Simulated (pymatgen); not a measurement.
# MnSO₄ seen with X-rays and with neutrons

MnSO₄, orthorhombic, space group Cmcm (No. 63), with a = 5.267 Å, b = 8.046 Å and c = 6.848 Å. Both patterns were computed from this one structure by kinematic theory, for X-rays of 0.6887 Å and neutrons of 1.5402 Å (nuclear scattering alone). The axis Q = 4π sin θ/λ doesn’t depend on the wavelength, so lines of the same planes stand at the same place.

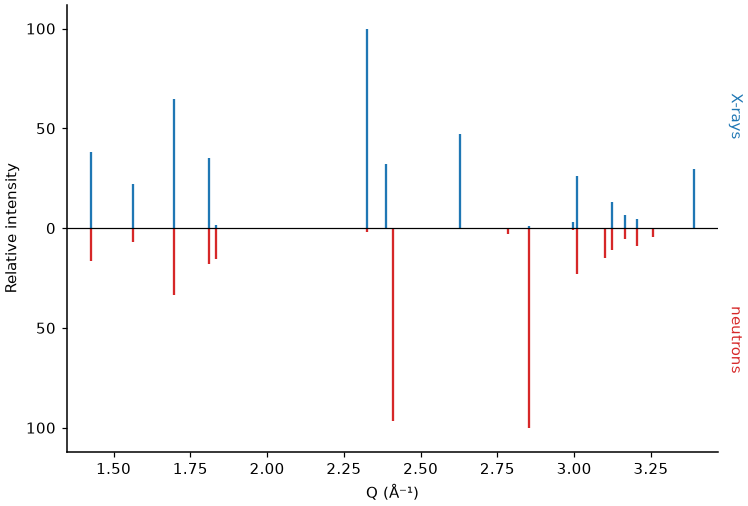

In the range that both cover, (112) (d = 2.704 Å) is the strongest line with X-rays and (220) (d = 2.203 Å) with neutrons. (220) goes from 1 % with X-rays to 100 % with neutrons. (112) goes from 100 % with X-rays to 2 % with neutrons. X-rays scatter from electrons, so Mn with 25 of them outweighs O with 8, and the atoms' scattering falls off towards high Q. Neutrons scatter from nuclei, without such a fall-off, and with scattering lengths that have nothing to do with the number of electrons: −3.7 fm for Mn, 2.8 fm for S and 5.8 fm for O. The negative sign of Mn means a phase opposite to that of the other nuclei. The X-ray pattern was computed with the atoms at rest, the neutron pattern with a B factor of 1.1 Å². Both patterns are scaled to their strongest line in the range shown; lines under about 1 % are missing.

Wall times of the underlying runs (pymatgen, MnSO4), all on 1 thread of Arm Neoverse V1, shared host:

| run | wall time |
| --- | --- |
| X-ray powder pattern | 1.5 s |
| neutron powder pattern | 1.4 s |
